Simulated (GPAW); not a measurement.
# Collinear magnetic orders of Fe3Ge with GPAW, part 2 of 2

Does Fe3Ge prefer parallel or opposed moments, or none?

GPAW 26.7.0; PBE; plane waves with GPAW's PAW setups, scalar-relativistic.

So far, largest spin moment in the augmentation sphere (μB): step 2 (run 1 (ferro +++)) 2.20; step 3 (start 2: antiferro q=(0,1/2,1/2) +-+-+-) 2.12.

### 4. Start 3: antiferro q=(0,0,1/2) +-+--+

An opposed order shows whether the pairs that it reverses prefer unlike signs.

This order needs a doubled cell of 8 atoms. Its mesh is chosen so that both cells sample the same points.

Contents of order3.py:

```python
import json
import numpy as np
from ase import Atoms
from ase.parallel import paropen, parprint
from gpaw import GPAW

atoms = Atoms(['Fe', 'Fe', 'Fe', 'Fe', 'Fe', 'Fe', 'Ge', 'Ge'],
    cell=[[3.66050052, 0.0, 0.0],
         [0.0, 3.66050052, 0.0],
         [0.0, 0.0, 7.32100104]],
    scaled_positions=[[0.0, 0.5, 0.25],
         [0.0, 0.5, 0.75],
         [0.5, 0.5, 0.0],
         [0.5, 0.5, 0.5],
         [0.5, 0.0, 0.25],
         [0.5, 0.0, 0.75],
         [0.0, 0.0, 0.0],
         [0.0, 0.0, 0.5]],
    pbc=True,
    magmoms=[2.8, -2.8, 2.8, -2.8, -2.8, 2.8, 0.0, 0.0])
atoms.calc = GPAW(mode={'name': 'pw', 'ecut': 550},
    xc='PBE',
    kpts={'size': (8, 8, 4), 'gamma': True},
    occupations={'name': 'fermi-dirac', 'width': 0.05},
    convergence={'density': 1e-05, 'energy': 1e-05},
    maxiter=200,
    symmetry={'tolerance': 1e-4},
    txt='order3.txt')
e = atoms.get_potential_energy(force_consistent=True)
res = {'free_energy': e, 'energy_sigma0': atoms.get_potential_energy(), 'fermi_energy': atoms.calc.get_fermi_level()}
res['moments'] = atoms.get_magnetic_moments().tolist()
res['total'] = atoms.get_magnetic_moment()
parprint('site moments (muB):', np.round(res['moments'], 3))
parprint(f"total moment: {res['total']:.3f} muB")
parprint(f'free energy: {e:.6f} eV')
atoms.calc.write('order3.gpw')
with paropen('results.json', 'w') as f:
    json.dump(res, f)
```

The run is started by

```
OMP_NUM_THREADS=1 mpirun -n 4 gpaw python order3.py > order3.log
```

What it wrote:

```text
site moments (muB): [ 1.948 -1.949  2.043 -2.043 -1.949  1.948 -0.01   0.01 ]
total moment: -0.001 muB
free energy: -62.811692 eV

--- order3.txt ---
Input parameters:
  mode=PW(ecut=550),
  convergence={'density': 1e-05, 'energy': 1e-05},
  kpts=MonkhorstPack(size=(8, 8, 4), gamma=True),
  maxiter=200,
  occupations=Occupations(name='fermi-dirac', width=0.05),
  symmetry=Symmetry(tolerance=0.0001),
  xc=XC(name='PBE')
[...]
|         23 |         9.685 |     1.000 |         9.684 |     1.000 |
[...]
|         33 |        11.598 |     0.000 |        11.598 |     0.000 |
|         34 |        11.598 |     0.000 |        11.598 |     0.000 |
|         35 |        11.613 |     0.000 |        11.613 |     0.000 |
|        ... |               |           |               |           |
|         37 |        14.406 |     0.000 |        14.406 |     0.000 |

No gap
No difference between direct/indirect transitions

[key lines of the parts left out:]
Free energy:     -62.811692
Converged in 31 steps
dipole moment: (-41.639052, -41.639052, -41.647747)  # |e|*Ang
Fermi level: 10.608
```

Spin moment in the augmentation sphere by atom:

```
atom  spin moment in the augmentation sphere (μB)
 Fe1                                         1.95
 Fe2                                        -1.95
 Fe3                                         2.04
 Fe4                                        -2.04
 Fe5                                        -1.95
 Fe6                                         1.95
 Ge7                                        -0.01
 Ge8                                         0.01
```

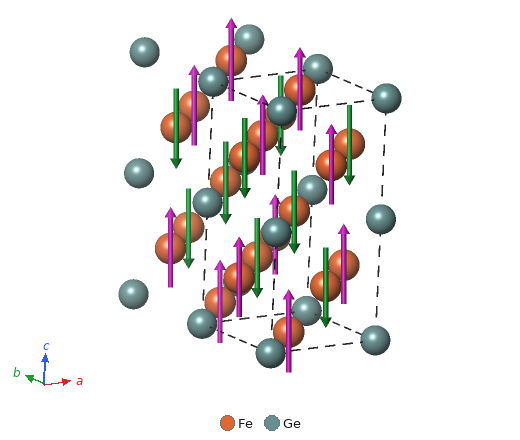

Spin moment in the augmentation sphere as arrows, the longest 2.04 μB. Up and down stand for the sign. Arrows give size and sign along the axis of quantisation, drawn up and down the page. The two directions have two colours. 1×2×1 cells are drawn. Some periodic images of atoms are drawn too.

Read from the output:

```
magnetization : 0 μB
final state   : antiferromagnetic
```

It lies 195 meV a seeded atom over the first start, and its largest moment is 2.04 μB against 2.20 μB.

### 5. Start 4: antiferro q=(1/2,1/2,1/2) +-+-+-

Reversing part of the moments tests the sign of the couplings between them.

This order needs a doubled cell of 8 atoms. Its mesh is chosen so that both cells sample the same points.

Contents of order4.py:

```python
import json
import numpy as np
from ase import Atoms
from ase.parallel import paropen, parprint
from gpaw import GPAW

atoms = Atoms(['Fe', 'Fe', 'Fe', 'Fe', 'Fe', 'Fe', 'Ge', 'Ge'],
    cell=[[7.32100104, 0.0, 0.0],
         [3.66050052, 3.66050052, 0.0],
         [3.66050052, 0.0, 3.66050052]],
    scaled_positions=[[0.5, 0.5, 0.5],
         [0.0, 0.5, 0.5],
         [0.0, 0.5, 0.0],
         [0.5, 0.5, 0.0],
         [0.0, 0.0, 0.5],
         [0.5, 0.0, 0.5],
         [0.0, 0.0, 0.0],
         [0.5, 0.0, 0.0]],
    pbc=True,
    magmoms=[2.8, -2.8, 2.8, -2.8, 2.8, -2.8, 0.0, 0.0])
atoms.calc = GPAW(mode={'name': 'pw', 'ecut': 550},
    xc='PBE',
    kpts={'size': (4, 8, 8), 'gamma': True},
    occupations={'name': 'fermi-dirac', 'width': 0.05},
    convergence={'density': 1e-05, 'energy': 1e-05},
    maxiter=200,
    symmetry={'tolerance': 1e-4},
    txt='order4.txt')
e = atoms.get_potential_energy(force_consistent=True)
res = {'free_energy': e, 'energy_sigma0': atoms.get_potential_energy(), 'fermi_energy': atoms.calc.get_fermi_level()}
res['moments'] = atoms.get_magnetic_moments().tolist()
res['total'] = atoms.get_magnetic_moment()
parprint('site moments (muB):', np.round(res['moments'], 3))
parprint(f"total moment: {res['total']:.3f} muB")
parprint(f'free energy: {e:.6f} eV')
atoms.calc.write('order4.gpw')
with paropen('results.json', 'w') as f:
    json.dump(res, f)
```

The run is started by

```
OMP_NUM_THREADS=1 mpirun -n 4 gpaw python order4.py > order4.log
```

What it wrote:

```text
site moments (muB): [ 2.019e+00 -2.019e+00  2.019e+00 -2.019e+00  2.019e+00 -2.019e+00
  1.000e-03 -1.000e-03]
total moment: 0.000 muB
free energy: -63.116278 eV

--- order4.txt ---
Input parameters:
  mode=PW(ecut=550),
  convergence={'density': 1e-05, 'energy': 1e-05},
  kpts=MonkhorstPack(size=(4, 8, 8), gamma=True),
  maxiter=200,
  occupations=Occupations(name='fermi-dirac', width=0.05),
[...]
|         23 |         9.567 |     1.000 |         9.567 |     1.000 |
[...]
|         33 |        11.446 |     0.000 |        11.446 |     0.000 |
|         34 |        11.501 |     0.000 |        11.501 |     0.000 |
|         35 |        11.722 |     0.000 |        11.722 |     0.000 |
|        ... |               |           |               |           |
|         37 |        12.056 |     0.000 |        12.056 |     0.000 |

No gap
No difference between direct/indirect transitions

[key lines of the parts left out:]
Free energy:     -63.116278
Converged in 17 steps
dipole moment: (-160.668996, -41.647107, -41.647107)  # |e|*Ang
Fermi level: 10.474
```

Numbers from this step:

* magnetization: 0 μB
* final state: antiferromagnetic
* largest moment: 2.019 μB

It lies 144 meV a seeded atom over the first start, and its largest moment is 2.02 μB against 2.20 μB.

### 6. Start 5: ferri ++-

Reversing part of the moments tests the sign of the couplings between them.

Contents of order5.py:

```python
import json
import numpy as np
from ase import Atoms
from ase.parallel import paropen, parprint
from gpaw import GPAW

atoms = Atoms(['Fe', 'Fe', 'Fe', 'Ge'],
    cell=[[3.66050052, 0.0, 0.0],
         [0.0, 3.66050052, 0.0],
         [0.0, 0.0, 3.66050052]],
    scaled_positions=[[0.0, 0.5, 0.5],
         [0.5, 0.5, 0.0],
         [0.5, 0.0, 0.5],
         [0.0, 0.0, 0.0]],
    pbc=True,
    magmoms=[2.8, 2.8, -2.8, 0.0])
atoms.calc = GPAW(mode={'name': 'pw', 'ecut': 550},
    xc='PBE',
    kpts={'size': (8, 8, 8), 'gamma': True},
    occupations={'name': 'fermi-dirac', 'width': 0.05},
    convergence={'density': 1e-05, 'energy': 1e-05},
    maxiter=200,
    symmetry={'tolerance': 1e-4},
    txt='order5.txt')
e = atoms.get_potential_energy(force_consistent=True)
res = {'free_energy': e, 'energy_sigma0': atoms.get_potential_energy(), 'fermi_energy': atoms.calc.get_fermi_level()}
res['moments'] = atoms.get_magnetic_moments().tolist()
res['total'] = atoms.get_magnetic_moment()
parprint('site moments (muB):', np.round(res['moments'], 3))
parprint(f"total moment: {res['total']:.3f} muB")
parprint(f'free energy: {e:.6f} eV')
atoms.calc.write('order5.gpw')
with paropen('results.json', 'w') as f:
    json.dump(res, f)
```

The run is started by

```
OMP_NUM_THREADS=1 mpirun -n 4 gpaw python order5.py > order5.log
```

What it wrote:

```text
site moments (muB): [ 2.058  2.058 -1.925 -0.02 ]
total moment: 2.176 muB
free energy: -31.388263 eV

--- order5.txt ---
Input parameters:
  mode=PW(ecut=550),
  convergence={'density': 1e-05, 'energy': 1e-05},
  kpts=MonkhorstPack(size=(8, 8, 8), gamma=True),
  maxiter=200,
  occupations=Occupations(name='fermi-dirac', width=0.05),
  symmetry=Symmetry(tolerance=0.0001),
  xc=XC(name='PBE')

[...]
|          9 |         9.265 |     1.000 |         9.594 |     1.000 |
|         10 |         9.554 |     1.000 |         9.594 |     1.000 |
[...]
|         19 |        14.284 |     0.000 |        14.584 |     0.000 |
|         20 |        17.621 |     0.000 |        17.958 |     0.000 |
|         21 |        17.876 |     0.000 |        18.102 |     0.000 |
|         22 |        20.123 |     0.000 |        20.035 |     0.000 |

No gap
No difference between direct/indirect transitions

[key lines of the parts left out:]
Free energy:     -31.388263
Converged in 20 steps
dipole moment: (-20.820099, -20.814717, -20.820099)  # |e|*Ang
Fermi level: 10.696
```

Read from the output:

```
magnetization  : 2.176 μB
final state    : ferrimagnetic
largest moment : 2.058 μB
```

It lies 201 meV a seeded atom over the first start, and its largest moment is 2.06 μB against 2.20 μB.

### 7. Start 6: antiferro q=(0,0,1/2) +-+-+-

Another pattern of signs weighs the neighbour shells otherwise.

This order needs a doubled cell of 8 atoms. Its mesh is chosen so that both cells sample the same points.

Contents of order6.py:

```python
import json
import numpy as np
from ase import Atoms
from ase.parallel import paropen, parprint
from gpaw import GPAW

atoms = Atoms(['Fe', 'Fe', 'Fe', 'Fe', 'Fe', 'Fe', 'Ge', 'Ge'],
    cell=[[3.66050052, 0.0, 0.0],
         [0.0, 3.66050052, 0.0],
         [0.0, 0.0, 7.32100104]],
    scaled_positions=[[0.0, 0.5, 0.25],
         [0.0, 0.5, 0.75],
         [0.5, 0.5, 0.0],
         [0.5, 0.5, 0.5],
         [0.5, 0.0, 0.25],
         [0.5, 0.0, 0.75],
         [0.0, 0.0, 0.0],
         [0.0, 0.0, 0.5]],
    pbc=True,
    magmoms=[2.8, -2.8, 2.8, -2.8, 2.8, -2.8, 0.0, 0.0])
atoms.calc = GPAW(mode={'name': 'pw', 'ecut': 550},
    xc='PBE',
    kpts={'size': (8, 8, 4), 'gamma': True},
    occupations={'name': 'fermi-dirac', 'width': 0.05},
    convergence={'density': 1e-05, 'energy': 1e-05},
    maxiter=200,
    symmetry={'tolerance': 1e-4},
    txt='order6.txt')
e = atoms.get_potential_energy(force_consistent=True)
res = {'free_energy': e, 'energy_sigma0': atoms.get_potential_energy(), 'fermi_energy': atoms.calc.get_fermi_level()}
res['moments'] = atoms.get_magnetic_moments().tolist()
res['total'] = atoms.get_magnetic_moment()
parprint('site moments (muB):', np.round(res['moments'], 3))
parprint(f"total moment: {res['total']:.3f} muB")
parprint(f'free energy: {e:.6f} eV')
atoms.calc.write('order6.gpw')
with paropen('results.json', 'w') as f:
    json.dump(res, f)
```

The run is started by

```
OMP_NUM_THREADS=1 mpirun -n 4 gpaw python order6.py > order6.log
```

What it wrote:

```text
site moments (muB): [ 2.218 -2.218  2.051 -2.051  2.218 -2.218 -0.012  0.012]
total moment: -0.000 muB
free energy: -63.320626 eV

--- order6.txt ---
Input parameters:
  mode=PW(ecut=550),
  convergence={'density': 1e-05, 'energy': 1e-05},
  kpts=MonkhorstPack(size=(8, 8, 4), gamma=True),
  maxiter=200,
  occupations=Occupations(name='fermi-dirac', width=0.05),
  symmetry=Symmetry(tolerance=0.0001),
  xc=XC(name='PBE')
[...]
|         24 |         9.574 |     1.000 |         9.574 |     1.000 |
|         25 |         9.742 |     1.000 |         9.742 |     1.000 |
[...]
|         34 |        12.177 |     0.000 |        12.177 |     0.000 |
|         35 |        12.442 |     0.000 |        12.442 |     0.000 |
|         36 |        14.314 |     0.000 |        14.314 |     0.000 |
|         37 |        14.420 |     0.000 |        14.420 |     0.000 |

No gap
No difference between direct/indirect transitions

[key lines of the parts left out:]
Free energy:     -63.320626
Converged in 22 steps
dipole moment: (-41.626634, -41.626634, -41.545265)  # |e|*Ang
Fermi level: 10.630
```

Numbers from this step:

```
magnetization  : 0 μB
final state    : antiferromagnetic
largest moment : 2.218 μB
```

It lies 110 meV a seeded atom over the first start, and its largest moment is 2.22 μB against 2.20 μB.

### 8. Order 7, typed as no spin polarisation

This run holds no moments, which gives a state to set the others against.

Contents of nospin.py:

```python
import json
import numpy as np
from ase import Atoms
from ase.parallel import paropen, parprint
from gpaw import GPAW

atoms = Atoms(['Fe', 'Fe', 'Fe', 'Ge'],
    cell=[[3.66050052, 0.0, 0.0],
         [0.0, 3.66050052, 0.0],
         [0.0, 0.0, 3.66050052]],
    scaled_positions=[[0.0, 0.5, 0.5],
         [0.5, 0.5, 0.0],
         [0.5, 0.0, 0.5],
         [0.0, 0.0, 0.0]],
    pbc=True)
atoms.calc = GPAW(mode={'name': 'pw', 'ecut': 550},
    xc='PBE',
    kpts={'size': (8, 8, 8), 'gamma': True},
    occupations={'name': 'fermi-dirac', 'width': 0.05},
    convergence={'density': 1e-05, 'energy': 1e-05},
    maxiter=200,
    symmetry={'tolerance': 1e-4},
    txt='nospin.txt')
e = atoms.get_potential_energy(force_consistent=True)
res = {'free_energy': e, 'energy_sigma0': atoms.get_potential_energy(), 'fermi_energy': atoms.calc.get_fermi_level()}
parprint(f'free energy: {e:.6f} eV')
atoms.calc.write('nospin.gpw')
with paropen('results.json', 'w') as f:
    json.dump(res, f)
```

The run is started by

```
OMP_NUM_THREADS=1 mpirun -n 4 gpaw python nospin.py > nospin.log
```

What it wrote:

```text
free energy: -30.601630 eV

--- nospin.txt ---
Input parameters:
  mode=PW(ecut=550),
  convergence={'density': 1e-05, 'energy': 1e-05},
  kpts=MonkhorstPack(size=(8, 8, 8), gamma=True),
  maxiter=200,
  occupations=Occupations(name='fermi-dirac', width=0.05),
  symmetry=Symmetry(tolerance=0.0001),
  xc=XC(name='PBE')

Diagonalizing LCAO Hamiltonian
Converting LCAO to pw mode
   .--------.
  /|        |
 * |        |
[...]
|          0 |        -1.436 |     2.000 |
|        ... |               |           |
|          5 |         7.480 |     2.000 |
|          6 |         7.480 |     2.000 |
|          7 |         9.518 |     2.000 |
|          8 |         9.518 |     2.000 |
[...]
|         17 |        11.314 |     0.000 |
|         18 |        11.314 |     0.000 |
|         19 |        14.183 |     0.000 |
|         20 |        17.795 |     0.000 |

No gap
No difference between direct/indirect transitions

[key lines of the parts left out:]
Free energy:     -30.601630
Converged in 11 steps
dipole moment: (-20.815287, -20.815287, -20.815287)  # |e|*Ang
Fermi level: 10.196
```

Numbers from this step:

| Property | Result |
| --- | --- |
| final state | non-magnetic (no spin polarisation) |

It lies 463 meV a seeded atom over the first start.

### 9. Ranking

These are free energies at a smearing of 0.05 eV, so its entropy term is in the differences. They are divided by the number of seeded atoms, so that cells of unlike size compare. Wavevectors q in the names are fractions of the reciprocal vectors of the first run's cell.

Orders:

```
                           start        final state  typed order kept  energy over the lowest (meV a seeded atom)  largest site moment (μB)  net moment (μB a primitive cell)  mesh matched
                       ferro +++      ferromagnetic               yes                                           0                     2.203                               6.5           yes
  antiferro q=(0,1/2,1/2) +-+-+-  antiferromagnetic               yes                                         144                     2.116                                 0           yes
    antiferro q=(0,0,1/2) +-+--+  antiferromagnetic               yes                                       194.6                     2.043                           4.10e-4           yes
antiferro q=(1/2,1/2,1/2) +-+-+-  antiferromagnetic               yes                                       143.9                     2.019                                 0           yes
                       ferri ++-      ferrimagnetic               yes                                       200.5                     2.058                             2.176           yes
    antiferro q=(0,0,1/2) +-+-+-  antiferromagnetic               yes                                       109.8                     2.218                                 0           yes
            no spin polarisation       non-magnetic                 -                                       462.7                         0                                 0           yes
```

### 10. Summary of results

| Quantity | Value |
| --- | --- |
| lowest state found | ferromagnetic (typed ferro +++) |
| largest site moment | 2.20 μB |
| next state | antiferromagnetic, 110 meV a seeded atom higher |
| energy gained by spin polarisation | 463 meV a seeded atom |

The lowest state found is ferromagnetic, reached from the start ferro +++, with moments up to 2.20 μB. The next state costs 110 meV a seeded atom. This is the lowest of 7 finished starts, no proof of the ground state.

[Logs and program files are shortened in this print: banners, set-up blocks, solver, clock and traceback lines can be left out without a mark of their own.]

[Logs are printed without paths, hosts, clocks, repeated set-up lines and the standing remarks that a program may print on its own settings, such as how far it seeks lower states.]

[Hosts, paths, dates, database ids (printed as entryN), source tags and the programs' standing remarks are cut or masked in the printed files.]

[Where a cell is said to come from a database of computed structures, the database is the Materials Project.]
